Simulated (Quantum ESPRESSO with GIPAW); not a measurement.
# How far the functional moves the shieldings of ScF₃

ScF₃ (space group Pm3̄m, No. 221). Shieldings were computed by the GIPAW method with LDA, Wu-Cohen and PBEsol in Quantum ESPRESSO, with the atoms as given. Atoms, cutoff and mesh are the same in all of them. The shieldings leave out the macroscopic shape term, which is the same for all sites.

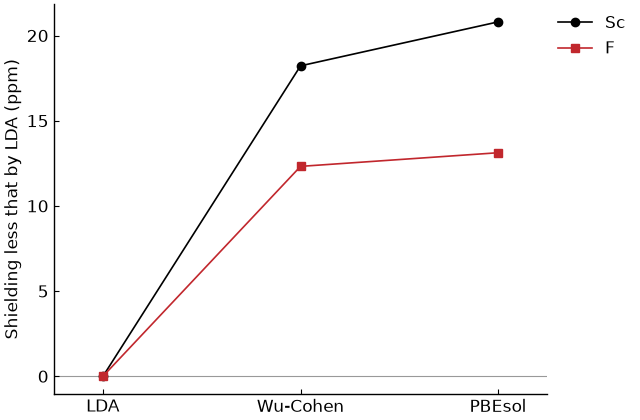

| site | neighbours | LDA (ppm) | Wu-Cohen (ppm) | PBEsol (ppm) |
| --- | --- | --- | --- | --- |
| Sc | six F at 2.01 Å | 816.0 | 834.2 | 836.8 |
| F | two Sc at 2.01 Å | 71.0 | 83.4 | 84.2 |

Sc answers more to the functional: its shielding spans 20.8 ppm, that of F 13.1 ppm. A reference compound computed with the same functional takes up part of such changes, so shifts agree better than shieldings.

Measured cost of this study's runs, whether or not they are used above (ScF3, 4 atoms, k-mesh 4×4×4, cutoff 60 Ry), all on 4 MPI ranks of Arm Neoverse N1, shared host:

| program | run | level | wall time |
| --- | --- | --- | --- |
| Quantum ESPRESSO's pw.x | SCF | PBEsol | 20 s |
| Quantum ESPRESSO's gipaw.x | NMR shieldings | PBEsol | 58 s |
| Quantum ESPRESSO's pw.x | SCF | LDA | 19 s |
| Quantum ESPRESSO's gipaw.x | NMR shieldings | LDA | 59 s |
| Quantum ESPRESSO's pw.x | SCF | Wu-Cohen | 40 s |
| Quantum ESPRESSO's gipaw.x | NMR shieldings | Wu-Cohen | 59 s |

Each time is that of one step. Some steps read the files of earlier runs, which need not all be listed here.

[This study's Quantum ESPRESSO runs used a patched development version (8.0dev).]
